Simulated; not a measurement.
**Ag2S (Cm) as a reference phase**

Wanted: Ag2S (Cm) at rest, in the settings of the defect cells.

Method: plane-wave PAW DFT, PBEsol; relaxation of a reference phase for chemical potentials; PAW set soft_1.

## Step 1: Starting point

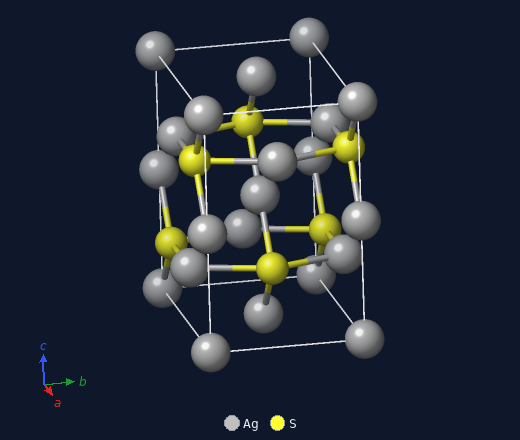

The starting structure, seen slightly off an axis (silver light grey, sulfur yellow). This picture shows the conventional cell, with its axes. Bonds to atoms that aren't drawn are left out. Some periodic images of atoms are drawn too.

## Step 2: Reference phase

Lattice and positions are set free, within the symmetry that the program keeps.

pbesol/input.yaml reads:

```yaml
crystal:
  lattice:
    - [3.5114566, -2.3612704, 0.0]
    - [3.5114566, 2.3612704, 0.0]
    - [-0.0141613, 0.0, 7.4341549]
  atoms:
    - { symbol: Ag, position: [0.99958709, 0.99958709, 0.50105546] }
    - { symbol: Ag, position: [0.60213227, 0.60213227, 0.2512816] }
    - { symbol: Ag, position: [0.39492302, 0.39492302, 0.7488643] }
    - { symbol: Ag, position: [0.99733787, 0.99733787, 0.00095647] }
    - { symbol: S, position: [0.77947132, 0.77947132, 0.75004952] }
    - { symbol: S, position: [0.21748943, 0.21748943, 0.25076466] }
basis:
  ecutwfc: 420
  xc_grid: 2
hamiltonian:
  xc: pbesol
  pseudopotentials: { kind: paw, paw: { folder: soft_1 }, xc_functional: pbe }
kpoints:
  mp_grid: { grid: [7, 7, 4] }
scf:
  occupations: { method: fermi_dirac, width: 0.01 }
  max_iter: 150
output:
  forces: true
  stress: true
relax:
  f_tol: 0.01
  max_steps: 60
  cell: {}
checkpoint:
  write: "../pbesol.run"
  compress: false
  write_wavefunctions: false
  write_every: 100000
```

Started as:

```console
dft run input.yaml --threads 4 --pin off --max-ram 7536MiB --backend cpu --events-out ev --progress --plain --runs-dir out
```

Numbers of over 12 decimals in the logs are rounded to 6 here.

What it wrote:

```text
[... repeated set-up lines and file paths are left out, and long positions are rounded to six places ...]
Engine: dft, aarch64-unknown-linux-gnu
Pseudopotentials: kind: paw
Pseudopotential: Ag, paw, valence charge 19, recommended cutoff 420 eV (normal), soft_1/Ag.paw
Pseudopotential: S, paw, valence charge 6, recommended cutoff 420 eV (normal), soft_1/S.paw
Functional definition: PBEsol
  exchange = pbesol_x
  correlation = pbesol_c
Crystal: 6 atoms, lattice volume = 123.281 Å³
Basis set: ecut = 420 eV, 2401 PW (Γ), exchange–correlation on 60×60×100 points (8 copies of the dense FFT grid, shifted against one another)
Bands: 53, of which v1, the nominal top of the filled ones, is band 44 counted from 1 (43 counted from 0)
Symmetry: 2 space group operations
Space group: Cm (ITA 8), of the structure as read, at distance tolerance 5.0e-5 Å
k-points: 60 of 196 (time reversal used)
Non-local potential: Ag, projectors of the file, l = 0: 3, l = 1: 2, l = 2: 2, l = 3: 1
Non-local potential: S, projectors of the file, l = 0: 2, l = 1: 2, l = 2: 1
PAW form: soft (Blöchl's): semilocal exchange-correlation on the pseudo side does not see the compensation charge
PAW frozen core: Ag, regenerated for the run's functional, and the local potential with it (the file was generated under x = pbe(κ = 0.804, μ = 0.219515), c = pbe(β = 0.066725))
PAW frozen core: S, regenerated for the run's functional, and the local potential with it (the file was generated under x = pbe(κ = 0.804, μ = 0.219515), c = pbe(β = 0.066725))
PAW one-centre angular grid: Ag, 590 points (default); XC on 64 Gauss nodes
PAW one-centre angular grid: S, 110 points (default); XC on 64 Gauss nodes
Initial density: superposition of atomic densities (chi_scale 0.1, normalization cell, long waves kept (reshape's long-wave potential 0.00 eV rms))
Initial wavefunctions: pseudopotential atomic-orbital guess
Functional: x = pbesol(κ = 0.804, μ = 0.123457), c = pbesol(β = 0.046)
SCF iter   1: F=—  HF=-31859.445057 eV  |F-HF|=—  |Δ(HF+E_count)|=         —  Δρ=3.23e-2  dr2=1.28e0  ethr=3.10e-3  ⟨swp⟩=7.1  Hψ=12725  notcnv=0
preconditioner: auto → Resta (q_TF=auto, 2.579 Å⁻¹)  ε∞=9.1  [insulator: Δε(μ)=0.941 eV  Ē_g=8.804 eV  σ=0.010 eV  W_gap=1.00  n_scr=36 (ndim 8)  ℏωp=25.0 eV  f_vac=0.000  D(μ)=0.00/eV (n_scr^D=0)  ε∞_Penn≈9.1]
SCF iter   2: F=—  HF=-31859.174877 eV  |F-HF|=—  |Δ(HF+E_count)|=   2.70e-1  Δρ=1.26e-2  dr2=1.33e-1  ethr=1.46e-3  ⟨swp⟩=2.1  Hψ=5182  notcnv=0  defer=165
SCF iter   3: F=—  HF=-31859.135262 eV  |F-HF|=—  |Δ(HF+E_count)|=   3.96e-2  Δρ=5.25e-3  dr2=2.68e-2  ethr=1.51e-4  ⟨swp⟩=2.0  Hψ=4008  notcnv=0  defer=165
SCF iter   4: F=—  HF=-31859.128536 eV  |F-HF|=—  |Δ(HF+E_count)|=   6.73e-3  Δρ=1.15e-3  dr2=1.19e-3  ethr=3.04e-5  ⟨swp⟩=2.0  Hψ=4911  notcnv=0  defer=165
SCF iter   5: F=—  HF=-31859.128516 eV  |F-HF|=—  |Δ(HF+E_count)|=   1.99e-5  Δρ=3.10e-4  dr2=1.11e-4  ethr=1.36e-6  ⟨swp⟩=2.0  Hψ=5549  notcnv=0  defer=165
SCF iter   6: F=—  HF=-31859.128468 eV  |F-HF|=—  |Δ(HF+E_count)|=   4.79e-5  Δρ=1.14e-4  dr2=1.75e-5  ethr=1.26e-7  ⟨swp⟩=2.1  Hψ=5268  notcnv=0  defer=165
SCF iter   7: F=—  HF=-31859.128424 eV  |F-HF|=—  |Δ(HF+E_count)|=   4.33e-5  Δρ=2.70e-5  dr2=1.38e-6  ethr=1.99e-8  ⟨swp⟩=2.0  Hψ=5162  notcnv=0  defer=165
SCF iter   8: F=—  HF=-31859.128424 eV  |F-HF|=—  |Δ(HF+E_count)|=   4.16e-8  Δρ=9.12e-6  dr2=1.39e-7  ethr=1.57e-9  ⟨swp⟩=2.1  Hψ=4431  notcnv=0  defer=165
SCF iter   9: F=-31859.128424 eV  HF=-31859.128424 eV  |F-HF|=2.72e-9  |Δ(HF+E_count)|=   1.13e-9  Δρ=2.32e-6  dr2=9.08e-9  ethr=1.14e-10  ⟨swp⟩=4.9  Hψ=10651  notcnv=0
SCF 1 converged in 9 iterations: F = -31859.128424 eV  dr2 = 9.08e-9
  greatest PAW one-centre occupation: 1.001 electrons in one spin orbital (limit 2), on the Ag atom at site 0 (counted from 0), in its partial waves of l = 0
relax step   1: F+E_penalty+E_count = -31859.12842444 eV  Δ(F+E_penalty+E_count) = +0.000e0 eV  max|allowed force component| = 1.732e-1 eV/Å  Δτ_max = 0.0000 Å  P = -3.000 GPa  Ω = 123.281 Å³  (9 SCF iters, dr2 threshold 1.00e-7 eV, accepted)
[... the SCF cycles and remarks between the steps are left out from here to the last step ...]
relax step   2: F+E_penalty+E_count = -31859.18529725 eV  Δ(F+E_penalty+E_count) = -5.687e-2 eV  max|allowed force component| = 5.460e-2 eV/Å  Δτ_max = 0.0489 Å  P = +0.569 GPa  Ω = 115.814 Å³  energy of the carried Pulay correction = +2.578e-3 eV  (6 SCF iters, dr2 threshold 6.00e-7 eV, accepted)
relax step   3: F+E_penalty+E_count = -31859.18657559 eV  Δ(F+E_penalty+E_count) = -1.278e-3 eV  max|allowed force component| = 1.770e-2 eV/Å  Δτ_max = 0.0069 Å  P = -0.030 GPa  Ω = 116.796 Å³  energy of the carried Pulay correction = +2.230e-3 eV  (5 SCF iters, dr2 threshold 6.00e-7 eV, accepted)
relax step   4: F+E_penalty+E_count = -31859.18685470 eV  Δ(F+E_penalty+E_count) = -2.791e-4 eV  max|allowed force component| = 1.381e-2 eV/Å  Δτ_max = 0.0027 Å  P = -0.013 GPa  Ω = 116.676 Å³  energy of the carried Pulay correction = +2.272e-3 eV  (5 SCF iters, dr2 threshold 3.52e-8 eV, accepted)
relax step   5: F+E_penalty+E_count = -31859.18725531 eV  Δ(F+E_penalty+E_count) = -4.006e-4 eV  max|allowed force component| = 1.393e-3 eV/Å  Δτ_max = 0.0075 Å  P = +0.002 GPa  Ω = 116.382 Å³  energy of the carried Pulay correction = +2.377e-3 eV  (6 SCF iters, dr2 threshold 1.61e-8 eV, accepted)
Initial wavefunctions: pseudopotential atomic-orbital guess (no wavefunctions were taken with the density)
iter 1 solved again at ethr=4.89e-7 eV; its pass at ethr=3.10e-3 eV (dr2=4.30e-4 eV) is discarded
SCF iter   1: F=—  HF=-31859.184880 eV  |F-HF|=—  |Δ(HF+E_count)|=         —  Δρ=1.20e-4  dr2=2.66e-6  ethr=4.89e-7  ⟨swp⟩=3.9  Hψ=22771  notcnv=0
SCF iter   2: F=—  HF=-31859.184853 eV  |F-HF|=—  |Δ(HF+E_count)|=   2.67e-5  Δρ=5.85e-5  dr2=8.55e-7  ethr=3.02e-9  ⟨swp⟩=2.1  Hψ=5585  notcnv=0
SCF iter   3: F=—  HF=-31859.184854 eV  |F-HF|=—  |Δ(HF+E_count)|=   8.18e-7  Δρ=2.31e-5  dr2=1.19e-7  ethr=9.71e-10  ⟨swp⟩=1.4  Hψ=3727  notcnv=0
SCF iter   4: F=—  HF=-31859.184854 eV  |F-HF|=—  |Δ(HF+E_count)|=   1.29e-7  Δρ=1.55e-6  dr2=1.90e-9  ethr=1.35e-10  ⟨swp⟩=2.1  Hψ=4677  notcnv=0
SCF iter   5: F=—  HF=-31859.184854 eV  |F-HF|=—  |Δ(HF+E_count)|=  9.02e-10  Δρ=2.66e-7  dr2=1.32e-10  ethr=2.16e-12  ⟨swp⟩=2.0  Hψ=5691  notcnv=0
SCF iter   6: F=-31859.184854 eV  HF=-31859.184854 eV  |F-HF|=2.91e-11  |Δ(HF+E_count)|=  2.91e-11  Δρ=1.77e-7  dr2=3.85e-11  ethr=1.00e-12  ⟨swp⟩=5.0  Hψ=10973  notcnv=0
SCF 6 converged in 6 iterations: F = -31859.184854 eV  dr2 = 3.85e-11
relax step   6: F+E_penalty+E_count = -31859.18485404 eV  Δ(F+E_penalty+E_count) = +2.401e-3 eV  max|allowed force component| = 1.393e-3 eV/Å  Δτ_max = 0.0000 Å  P = +0.003 GPa  Ω = 116.382 Å³  stress off target by 8.69e-3 GPa  SCF on the basis re-selected at this cell (its energy is not comparable with the rows above)  (6 SCF iters)
basis re-selected at this cell: Δ(F+E_penalty+E_count) = +2.401e-3 eV, ΔP = +0.002 GPa vs the last step (what re-selecting the basis moved, of the pressure what is left beyond the Pulay correction that the steps carried, after the strain that the cell walked [...]
SCF converged after 6 iterations
Free energy (F): -31859.184854 eV
Harris-Foulkes:  -31859.184854 eV  (|F-HF|=2.91e-11)
Internal energy: -31859.184854 eV  (E = F + TS)
E sigma→0 (E₀):  -31859.184854 eV
Fermi energy:    11.827178 eV
--- Per-component energies (eV) ---
  E_band       = -1275.922818
  E_kinetic    = 2082.352161
  E_local      = -10994.656430  (includes V_loc(G=0)·N_el)
  E_nonlocal   = 210.893396
  E_hartree    = 5206.935807
  E_xc         = -805.291534
  E_vxc        = -964.754520  (∫ρ·V_xc dr)
  E_paw        = -16739.164336  (= ΣΔE_a)
  E_vpaw       = -2023.630784  (= ΣTr[D̂ρ^β])
  E_aug_tail   = 0.001506  (compensation charges beyond the density's cutoff)
  E_ewald      = -10821.670284
  E_core_change = 1.414859  (= ΣΔE_core)
  E_smearing   = -0.000000  (= −TS)
  E_closure    = -0.000000  (closes the sum)
  Σ components = -31859.184854   (vs F -31859.184854, Δ=0.00e0)
--- Forces (eV/Å), atoms counted from 1 ---
  atom   1  Ag     0.00002674    -0.00000000    -0.00103672
  atom   2  Ag    -0.00006407    -0.00000000     0.00057774
  atom   3  Ag    -0.00012291     0.00000000     0.00037031
  atom   4  Ag    -0.00057447    -0.00000000    -0.00139266
  atom   5  S      0.00007161     0.00000000     0.00100327
  atom   6  S      0.00066311    -0.00000000     0.00047805
  max |Σ_I F_I| component: 5.27e-9 eV/Å
--- Stress (GPa, compression-positive) ---
        0.007905      -0.000000      -0.002649
       -0.000000       0.001724       0.000000
       -0.002649       0.000000      -0.000295
  P = ⅓ Tr σ = 0.0031 GPa (0.031 kbar)
--- Relaxed structure (5 steps of the walk, 5 accepted, 1 SCFs on fresh bases) ---
  F+E_penalty+E_count = -31859.18485404 eV   max|allowed force component| = 1.393e-3 eV/Å   (the final SCF, on the basis selected at the relaxed cell)
  cell:  # Å, volume = 116.3817 Å³
    - [3.467846, -2.326036, 0.00391875]
    - [3.467846, 2.326036, 0.00391875]
    - [-0.00568899, 0.0, 7.214033]
  atoms:
    - { symbol: Ag, position: [0.998709, 0.998709, 0.500653] }
    - { symbol: Ag, position: [0.604881, 0.604881, 0.250344] }
    - { symbol: Ag, position: [0.392094, 0.392094, 0.750393] }
    - { symbol: Ag, position: [0.998290, 0.998290, 0.000637] }
    - { symbol: S, position: [0.771822, 0.771822, 0.750526] }
    - { symbol: S, position: [0.225144, 0.225144, 0.250419] }
```

Elapsed: 91 s, on 4 threads of Arm Neoverse N1, shared host; peak memory 0.57 GiB; 5.9 min of CPU time.

Relaxation path:

| step | energy less that of the first step (eV) | largest force component (eV/Å) | pressure (GPa) | volume (Å³) |
| --- | --- | --- | --- | --- |
| 1 | 0.0000 | 0.1732 | -3.00 | 123.28 |
| 2 | -0.0569 | 0.0546 | 0.57 | 115.81 |
| 3 | -0.0582 | 0.0177 | -0.03 | 116.80 |
| 4 | -0.0584 | 0.0138 | -0.01 | 116.68 |
| 5 | -0.0588 | 0.0014 | 0.00 | 116.38 |
| 6* | -0.0564 | 0.0014 | 0.00 | 116.38 |

Relaxation steps marked * repeat the geometry before them on a plane-wave basis chosen anew for their cell, so energy and pressure can jump there.

Forces are held to the 2 operations that the run works with; a distortion that breaks them can't arise in this run.

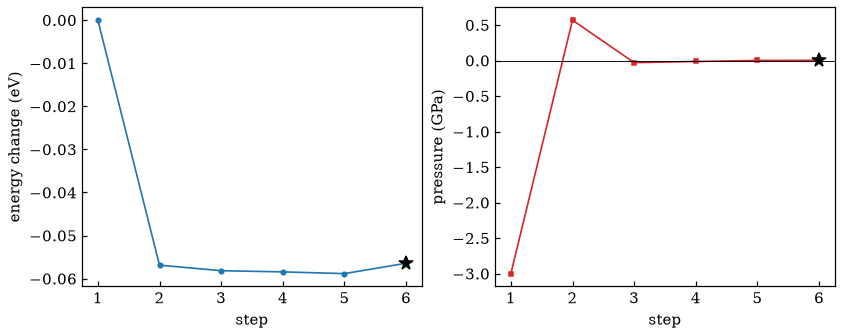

Energy and pressure along the relaxation. Stars mark steps on a basis chosen anew.

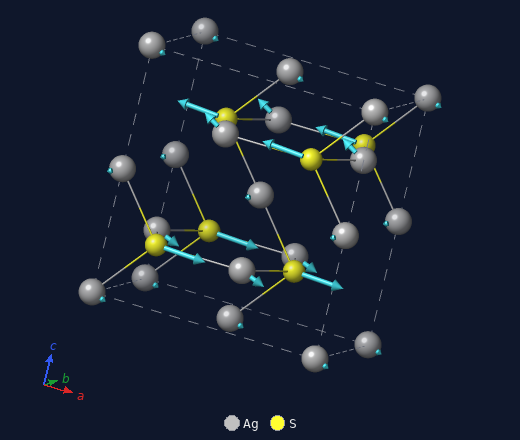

Displacements in the relaxation, exaggerated, measured against the changing cell; the longest in the cell stands for 0.05 Å. Bonds to atoms that aren't drawn are left out. Some periodic images of atoms are drawn too.

```
     cell as run  before  after  change
           a (Å)   4.232  4.176  -1.3 %
           b (Å)   4.232  4.176  -1.3 %
           c (Å)   7.434  7.214  -3.0 %
           α (°)   90.09  89.98  -0.1 %
           β (°)   90.09  89.98  -0.1 %
           γ (°)   67.84  67.70  -0.2 %
volume (Å³/atom)   20.55  19.40  -5.6 %
```

The atoms that moved most (Å, as changes of fractional coordinates times the final cell):

```csv
atom,dx,dy,dz,length
S5,-0.053,0.000,0.003,0.053
S6,0.053,0.000,-0.002,0.053
Ag3,-0.020,0.000,0.011,0.023
Ag2,0.019,0.000,-0.007,0.020
Ag4,0.007,0.000,-0.002,0.007
Ag1,-0.006,0.000,-0.003,0.007
```

The relaxed structure:

```xyz
6
Lattice="3.4678 -2.3260 0.0039 3.4678 2.3260 0.0039 -0.0057 0.0000 7.2140" Properties=species:S:1:pos:R:3 pbc="T T T"
Ag    6.9239    0.0000    3.6196
Ag    4.1938    0.0000    1.8107
Ag    2.7152    0.0000    5.4164
Ag    6.9238    0.0000    0.0124
S     5.3488    0.0000    5.4204
S     1.5601    0.0000    1.8083
```

This step gave:

* energy per atom on the program's zero: -5309.8641 eV

The relaxation ends with a largest force component of 0.0014 eV/Å and a pressure of 0.00 GPa.

## Step 3: What came out

| Quantity | Value |
| --- | --- |
| formation energy from Ag (fcc) and S (Pnnm) | -0.034 eV/atom |
| volume per atom, start and end | 20.55 and 19.40 Å³ |
| cell vectors at the end, lengths | 4.176, 4.176, 7.214 Å |

The cell shrank by 5.6 % in volume. From the first step to the last the energy fell by 0.056 eV, across changes of basis, and the largest move was 0.05 Å (S5 and 1 other atom alike). The energy per atom is on the program's own zero and has a meaning only in differences between runs alike.

[Logs are printed without paths, hosts, clocks, repeated set-up lines and the standing remarks that a program may print on its own settings, such as how far it seeks lower states.]

[Elemental Th, Pa, Ac and Ra were run at their measured lattice, without relaxation.]

[Hosts, paths, dates, database ids (printed as entryN), source tags and the programs' standing remarks are cut or masked in the printed files.]
